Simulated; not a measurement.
**Geometry relaxation of Ni₃Ge (part 1 of 3)**

System: Ni₃Ge (8 atoms in the cell).
Method: DFT r2SCAN, scalar-relativistic, plane waves, PAW, spin-polarised.

The structure derives from a Materials Project entry. It belongs to a series of runs on one base structure; here: 0 of 6 Ni sites taken by Cd, cell and atoms relaxed.

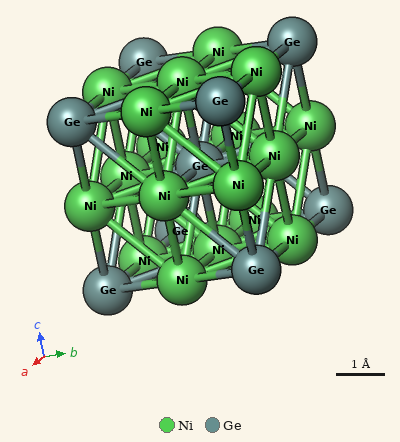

**Figure 1.** The input geometry (ball-and-stick view of the cell of the calculation, seen slightly off an axis). Near neighbours in the crystal (not all of them lie inside the picture): Ni has 4 Ge at 2.50 Å and 8 Ni at 2.50 Å; Ge has 12 Ni at 2.50 Å.

### The input
```yaml
crystal:
  lattice:
    - [-3.5326168956, 3.5326168956, 0.0]
    - [0.0, 3.5326168956, -3.5326168956]
    - [-3.5326168956, 0.0, -3.5326168956]
  atoms:
    - { symbol: Ni, position: [0.5, 0.5, 0.0], spin: 2.0 }
    - { symbol: Ni, position: [0.0, 0.0, 0.5], spin: 2.0 }
    - { symbol: Ni, position: [0.5, 0.0, 0.5], spin: 2.0 }
    - { symbol: Ni, position: [1.0, 0.5, 0.0], spin: 2.0 }
    - { symbol: Ni, position: [0.0, 0.5, 0.5], spin: 2.0 }
    - { symbol: Ni, position: [0.5, 1.0, 0.0], spin: 2.0 }
    - { symbol: Ge, position: [0.5, 0.5, 0.5] }
    - { symbol: Ge, position: [0.0, 0.0, 0.0] }
basis:
  ecutwfc: 500
kpoints:
  mp_grid: { grid: [8, 8, 8] }
hamiltonian:
  xc: r2scan
scf:
  occupations: { method: gaussian, width: 0.1 }
output:
  forces: true
  stress: true
  eigenvalues: true
  populations: true
magnetization:
  spin_polarized: true
relax:
  adjacent_minimum: "off"
  f_tol: 0.015
  max_steps: 60
  cell: { stress_tol: 0.15 }
```

Machine: 1 thread of AMD EPYC (Zen 3), 192 GiB of memory available, shared host.

Command:
```bash
dft run input.yaml --threads 1 --pin off --max-ram 2560MiB --backend cpu --events-out ev --progress --plain --runs-dir out
```

### Output
```
Engine: dft, x86_64-unknown-linux-gnu
Pseudopotentials: kind: paw
Pseudopotential: Ni, paw, valence charge 18, recommended cutoff 500 eV (meta_gga), Ni.paw
Pseudopotential: Ge, paw, valence charge 14, recommended cutoff 500 eV (meta_gga), Ge.paw
Functional definition: r2SCAN
  parameter k0 = 0.174
  parameter k1 = 0.065
  parameter a1 = 4.9479
  exchange = r2scan_x(k0 = k0, k1 = k1, a1 = a1)
  correlation = r2scan_c
Crystal: 8 atoms, lattice volume = 88.170 Å³
Basis set: ecut = 500 eV, 2229 PW (Γ), exchange–correlation on 160×160×160 points (64 copies of the dense FFT grid, shifted against one another)
Bands: 89, of which v1, the nominal top of the filled ones, is band 68 counted from 1 (67 counted from 0)
Symmetry: 96 space group operations
Space group: Pm-3m (ITA 221), of the structure as read, at distance tolerance 4.5e-5 Å
Magnetic group: BNS 221.92 (UNI 1594), of the structure as read, at distance tolerance 4.5e-5 Å
k-points: 29 of 512
Non-local potential: Ni, projectors of the file, l = 0: 3, l = 1: 2, l = 2: 3, l = 3: 1
Non-local potential: Ge, projectors of the file, l = 0: 2, l = 1: 2, l = 2: 3, l = 3: 1
PAW form: soft (Blöchl's): semilocal exchange-correlation on the pseudo side does not see the compensation charge
PAW frozen core: Ni, regenerated for the run's functional (the file was generated under x = pbe(κ = 0.804, μ = 0.2195149727645171), c = pbe(β = 0.06672455060314922))
PAW frozen core: Ge, regenerated for the run's functional (the file was generated under x = pbe(κ = 0.804, μ = 0.2195149727645171), c = pbe(β = 0.06672455060314922))
PAW one-centre angular grid: Ni, 590 points (default); XC on 160 Gauss nodes
PAW one-centre angular grid: Ge, 590 points (default); XC on 160 Gauss nodes
Initial density: superposition of atomic densities (chi_scale 0.1, normalization cell)
Starting moments: Σ|m| = 12 μB on 6 of 8 sites
Initial wavefunctions: pseudopotential atomic-orbital guess
Functional: x = r2scan, c = r2scan; τ floored in thin density (d = 2e-4 eV/Å³)
iter 1 solved again at ethr=1.40e-3 eV; its pass at ethr=3.10e-3 eV (dr2=1.90e0 eV) is discarded
SCF iter   1: F=—  HF=-43667.346484 eV  |F-HF|=—  |Δ(HF+E_count)|=         —  Δρ=9.02e-2 (↑9.02e-2 ↓6.27e-2)  dr2=1.40e0  dr2_τ=7.98e-2  dr2_m=4.31e0  M=6.786 μB ∫|m|=7.969 μB  β_m=0.69  ethr=1.40e-3  ⟨swp⟩=3.9  Hψ=27597  notcnv=0
Mixer restart at iter 1: flushing history
preconditioner: auto → Kerker (q_TF=auto, 2.933 Å⁻¹)  [metal: Δε(μ)=0.010 eV  Ē_g=15.981 eV  σ=0.100 eV  W_gap=0.05  n_scr=26 (ndim 8)  ℏωp=37.1 eV  f_vac=0.000  D(μ)=9.14/eV (n_scr^D=112)]
spin=Collinear: Kerker preconditioning applied to the charge; magnetization (m = ρ↑ − ρ↓) channel mixes plain (no charge-response kernel on spin).
SCF iter   2: F=—  HF=-43668.066619 eV  |F-HF|=—  |Δ(HF+E_count)|=   7.20e-1  Δρ=4.64e-2 (↑2.94e-2 ↓4.64e-2)  dr2=5.97e-1  dr2_τ=1.22e-2  dr2_m=9.61e-1  M=5.901 μB ∫|m|=7.472 μB  β_m=1.00  ethr=1.03e-3  ⟨swp⟩=4.5  Hψ=12116  notcnv=0  defer=104  κ⁻¹=1.0e0(r=1)
SCF iter   3: F=—  HF=-43671.586855 eV  |F-HF|=—  |Δ(HF+E_count)|=    3.52e0  Δρ=3.57e-2 (↑1.21e-2 ↓3.57e-2)  dr2=1.09e0  dr2_τ=4.20e-3  dr2_m=2.31e-1  M=4.867 μB ∫|m|=6.829 μB  β_m=1.00  ethr=4.39e-4  ⟨swp⟩=2.7  Hψ=10420  notcnv=0  defer=667  κ⁻¹=1.7e-2(r=2)
SCF iter   4: F=—  HF=-43674.930047 eV  |F-HF|=—  |Δ(HF+E_count)|=    3.34e0  Δρ=1.73e-2 (↑1.12e-2 ↓1.73e-2)  dr2=7.15e-1  dr2_τ=2.39e-3  dr2_m=2.01e-2  M=4.331 μB ∫|m|=6.151 μB  β_m=1.00  ethr=4.39e-4  ⟨swp⟩=2.9  Hψ=7997  notcnv=0  defer=667  κ⁻¹=1.3e-2(r=3)
SCF iter   5: F=—  HF=-43677.610139 eV  |F-HF|=—  |Δ(HF+E_count)|=    2.68e0  Δρ=2.09e-2 (↑8.23e-3 ↓2.09e-2)  dr2=5.19e-1  dr2_τ=9.08e-4  dr2_m=1.15e-1  M=3.827 μB ∫|m|=5.290 μB  β_m=1.00  ethr=4.39e-4  ⟨swp⟩=2.1  Hψ=9796  notcnv=0  defer=690  κ⁻¹=1.2e-2(r=4)
SCF iter   6: F=—  HF=-43678.985663 eV  |F-HF|=—  |Δ(HF+E_count)|=    1.38e0  Δρ=1.68e-2 (↑1.34e-2 ↓1.68e-2)  dr2=1.93e-1  dr2_τ=1.22e-3  dr2_m=1.49e-1  M=2.742 μB ∫|m|=3.844 μB  β_m=1.00  ethr=3.82e-4  ⟨swp⟩=2.9  Hψ=9010  notcnv=0  defer=689  κ⁻¹=1.6e-3(r=5)
SCF iter   7: F=—  HF=-43680.039079 eV  |F-HF|=—  |Δ(HF+E_count)|=         —  Δρ=6.00e-2 (↑5.69e-2 ↓6.00e-2)  dr2=1.33e-1  dr2_τ=1.05e-2  dr2_m=2.72e0  M=0.439 μB ∫|m|=1.169 μB  β_m=1.00  ethr=1.42e-4  ⟨swp⟩=2.6  Hψ=10398  notcnv=0  defer=694
Mixer restart at iter 7: flushing history
SCF iter   8: F=—  HF=-43679.521671 eV  |F-HF|=—  |Δ(HF+E_count)|=   5.17e-1  Δρ=8.92e-3 (↑4.43e-3 ↓8.92e-3)  dr2=7.53e-2  dr2_τ=1.51e-4  dr2_m=2.94e-2  M=0.421 μB ∫|m|=0.807 μB  β_m=1.00  ethr=3.68e-5  ⟨swp⟩=2.3  Hψ=9699  notcnv=0  defer=694
SCF iter   9: F=—  HF=-43679.505761 eV  |F-HF|=—  |Δ(HF+E_count)|=   1.59e-2  Δρ=2.85e-3 (↑2.50e-3 ↓2.85e-3)  dr2=3.40e-2  dr2_τ=6.19e-5  dr2_m=1.96e-3  M=0.414 μB ∫|m|=0.723 μB  β_m=1.00  ethr=3.68e-5  ⟨swp⟩=1.6  Hψ=8184  notcnv=0  defer=683  κ⁻¹=1.0e0(r=1)
SCF iter  10: F=—  HF=-43679.506332 eV  |F-HF|=—  |Δ(HF+E_count)|=   5.72e-4  Δρ=1.72e-3 (↑1.57e-3 ↓1.72e-3)  dr2=1.64e-2  dr2_τ=1.32e-5  dr2_m=2.42e-4  M=0.388 μB ∫|m|=0.642 μB  β_m=1.00  ethr=2.50e-5  ⟨swp⟩=1.2  Hψ=5196  notcnv=0  defer=691  κ⁻¹=4.3e-2(r=2)
SCF iter  11: F=—  HF=-43679.515853 eV  |F-HF|=—  |Δ(HF+E_count)|=   9.52e-3  Δρ=9.28e-4 (↑9.28e-4 ↓8.06e-4)  dr2=1.49e-3  dr2_τ=4.95e-6  dr2_m=4.09e-5  M=0.305 μB ∫|m|=0.466 μB  β_m=1.00  ethr=1.21e-5  ⟨swp⟩=2.3  Hψ=9448  notcnv=0  defer=698  κ⁻¹=4.2e-3(r=3)
SCF iter  12: F=—  HF=-43679.516541 eV  |F-HF|=—  |Δ(HF+E_count)|=   6.88e-4  Δρ=7.23e-4 (↑7.23e-4 ↓6.17e-4)  dr2=9.95e-4  dr2_τ=3.31e-6  dr2_m=9.42e-6  M=0.302 μB ∫|m|=0.464 μB  β_m=1.00  ethr=1.09e-6  ⟨swp⟩=1.1  Hψ=5212  notcnv=0  defer=698  κ⁻¹=1.3e-3(r=4)
SCF iter  13: F=—  HF=-43679.517459 eV  |F-HF|=—  |Δ(HF+E_count)|=   9.18e-4  Δρ=3.52e-4 (↑3.52e-4 ↓2.20e-4)  dr2=2.26e-4  dr2_τ=5.16e-7  dr2_m=7.19e-6  M=0.299 μB ∫|m|=0.460 μB  β_m=1.00  ethr=7.31e-7  ⟨swp⟩=2.0  Hψ=8631  notcnv=0  defer=698  κ⁻¹=1.3e-4(r=5)
SCF iter  14: F=—  HF=-43679.517400 eV  |F-HF|=—  |Δ(HF+E_count)|=   5.86e-5  Δρ=3.42e-4 (↑1.43e-4 ↓3.42e-4)  dr2=8.74e-5  dr2_τ=1.89e-7  dr2_m=1.27e-5  M=0.299 μB ∫|m|=0.458 μB  β_m=1.00  ethr=1.66e-7  ⟨swp⟩=2.1  Hψ=8348  notcnv=0  defer=698  κ⁻¹=7.4e-5(r=6)
SCF iter  15: F=—  HF=-43679.517498 eV  |F-HF|=—  |Δ(HF+E_count)|=   9.78e-5  Δρ=1.79e-4 (↑9.82e-5 ↓1.79e-4)  dr2=2.67e-5  dr2_τ=8.48e-8  dr2_m=2.33e-6  M=0.295 μB ∫|m|=0.450 μB  β_m=1.00  ethr=6.43e-8  ⟨swp⟩=2.0  Hψ=8386  notcnv=0  defer=698  κ⁻¹=3.0e-5(r=7)
SCF iter  16: F=—  HF=-43679.517534 eV  |F-HF|=—  |Δ(HF+E_count)|=   3.59e-5  Δρ=6.64e-5 (↑6.64e-5 ↓4.19e-5)  dr2=5.30e-6  dr2_τ=1.73e-8  dr2_m=2.69e-7  M=0.289 μB ∫|m|=0.441 μB  β_m=1.00  ethr=1.96e-8  ⟨swp⟩=2.1  Hψ=9125  notcnv=0  defer=698  κ⁻¹=3.7e-6(r=8)
SCF iter  17: F=—  HF=-43679.517537 eV  |F-HF|=—  |Δ(HF+E_count)|=   2.76e-6  Δρ=2.87e-5 (↑2.87e-5 ↓2.09e-5)  dr2=1.09e-6  dr2_τ=4.57e-9  dr2_m=5.16e-8  M=0.287 μB ∫|m|=0.438 μB  β_m=1.00  ethr=3.90e-9  ⟨swp⟩=2.0  Hψ=9101  notcnv=0  defer=698  κ⁻¹=3.2e-6(r=8)
SCF iter  18: F=—  HF=-43679.517541 eV  |F-HF|=—  |Δ(HF+E_count)|=   4.61e-6  Δρ=1.27e-5 (↑1.12e-5 ↓1.27e-5)  dr2=2.67e-7  dr2_τ=2.11e-9  dr2_m=4.52e-9  M=0.288 μB ∫|m|=0.438 μB  β_m=1.00  ethr=8.01e-10  ⟨swp⟩=2.0  Hψ=9129  notcnv=0  defer=698  κ⁻¹=2.2e-6(r=8)
SCF iter  19: F=—  HF=-43679.517543 eV  |F-HF|=—  |Δ(HF+E_count)|=   1.66e-6  Δρ=1.26e-5 (↑1.26e-5 ↓1.20e-5)  dr2=2.12e-8  dr2_τ=7.44e-10  dr2_m=1.08e-7  M=0.288 μB ∫|m|=0.438 μB  β_m=1.00  ethr=1.97e-10  ⟨swp⟩=2.9  Hψ=9952  notcnv=0  defer=698  κ⁻¹=4.2e-5(r=8)
SCF iter  20: F=—  HF=-43679.517543 eV  |F-HF|=—  |Δ(HF+E_count)|=   2.77e-7  Δρ=7.44e-6 (↑4.14e-6 ↓7.44e-6)  dr2=1.83e-8  dr2_τ=2.36e-10  dr2_m=1.83e-8  M=0.287 μB ∫|m|=0.438 μB  β_m=1.00  ethr=1.56e-11  ⟨swp⟩=3.0  Hψ=9490  notcnv=0  defer=698  κ⁻¹=1.7e-6(r=8)
SCF iter  21: F=—  HF=-43679.517543 eV  |F-HF|=—  |Δ(HF+E_count)|=   1.02e-7  Δρ=3.33e-6 (↑1.97e-6 ↓3.33e-6)  dr2=1.35e-8  dr2_τ=2.49e-11  dr2_m=5.03e-10  M=0.287 μB ∫|m|=0.437 μB  β_m=1.00  ethr=1.35e-11  ⟨swp⟩=2.5  Hψ=9771  notcnv=0  defer=698  κ⁻¹=9.3e-7(r=8)
SCF iter  22: F=—  HF=-43679.517543 eV  |F-HF|=—  |Δ(HF+E_count)|=   1.25e-7  Δρ=1.54e-6 (↑8.33e-7 ↓1.54e-6)  dr2=5.73e-10  dr2_τ=8.26e-12  dr2_m=8.70e-10  M=0.287 μB ∫|m|=0.437 μB  β_m=1.00  ethr=9.90e-12  ⟨swp⟩=2.1  Hψ=9011  notcnv=0  defer=698  κ⁻¹=2.4e-6(r=8)
SCF iter  23: F=—  HF=-43679.517543 eV  |F-HF|=—  |Δ(HF+E_count)|=  6.11e-10  Δρ=1.93e-6 (↑1.84e-6 ↓1.93e-6)  dr2=1.30e-10  dr2_τ=2.52e-11  dr2_m=2.77e-9  M=0.287 μB ∫|m|=0.437 μB  β_m=1.00  ethr=1.00e-12  ⟨swp⟩=8.5  Hψ=27192  notcnv=0  κ⁻¹=1.6e-6(r=8)
SCF iter  24: F=—  HF=-43679.517543 eV  |F-HF|=—  |Δ(HF+E_count)|=   1.79e-8  Δρ=1.24e-6 (↑9.60e-7 ↓1.24e-6)  dr2=2.02e-10  dr2_τ=9.58e-12  dr2_m=9.49e-10  M=0.287 μB ∫|m|=0.436 μB  β_m=1.00  ethr=1.00e-12  ⟨swp⟩=3.4  Hψ=13320  notcnv=0  κ⁻¹=3.4e-7(r=8)
SCF iter  25: F=—  HF=-43679.517543 eV  |F-HF|=—  |Δ(HF+E_count)|=   5.62e-9  Δρ=8.44e-7 (↑8.30e-7 ↓8.44e-7)  dr2=5.30e-11  dr2_τ=4.34e-12  dr2_m=5.52e-10  M=0.287 μB ∫|m|=0.436 μB  β_m=1.00  ethr=1.00e-12  ⟨swp⟩=3.1  Hψ=12372  notcnv=0  κ⁻¹=3.9e-6(r=8)
SCF iter  26: F=—  HF=-43679.517543 eV  |F-HF|=—  |Δ(HF+E_count)|=   4.18e-9  Δρ=1.03e-6 (↑3.13e-7 ↓1.03e-6)  dr2=4.95e-10  dr2_τ=3.01e-12  dr2_m=3.34e-10  M=0.286 μB ∫|m|=0.436 μB  β_m=1.00  ethr=1.00e-12  ⟨swp⟩=3.1  Hψ=12229  notcnv=0  κ⁻¹=7.9e-6(r=8)
SCF iter  27: F=-43679.517543 eV  HF=-43679.517543 eV  |F-HF|=5.60e-10  |Δ(HF+E_count)|=   2.38e-9  Δρ=5.00e-7 (↑5.00e-7 ↓2.10e-7)  dr2=4.73e-11  dr2_τ=7.85e-13  dr2_m=9.65e-11  M=0.286 μB ∫|m|=0.436 μB  ethr=1.00e-12  ⟨swp⟩=3.2  Hψ=12662  notcnv=0
SCF 1 converged in 27 iterations: F = -43679.517543 eV  dr2 = 4.73e-11
  greatest PAW one-centre occupation: 1.001 electrons in one spin orbital (limit 2), on the Ni atom at site 5 (counted from 0), in its partial waves of l = 1
relax step   1: F+E_penalty+E_count = -43679.51754305 eV  Δ(F+E_penalty+E_count) = +0.000e0 eV  max|allowed force component| = 6.737e-29 eV/Å  Δτ_max = 0.0000 Å  P = +0.026 GPa  Ω = 88.170 Å³  (27 SCF iters, dr2 threshold 1.00e-7 eV, accepted)
Initial density: handed on by an earlier stage of this run
Starting moments: Σ|m| = 12 μB on 6 of 8 sites; this step starts from the density that it was given
Initial wavefunctions: pseudopotential atomic-orbital guess (no wavefunctions were taken with the density)
iter 1 solved again at ethr=9.09e-9 eV; its pass at ethr=3.10e-3 eV (dr2=1.24e-5 eV) is discarded
```

Run time: the r2SCAN cell relaxation behind this (8 atoms in its input) took 7.6 min of wall time on one thread of AMD EPYC 7R43 (Zen 3). The machine was shared, and the program was a development build.
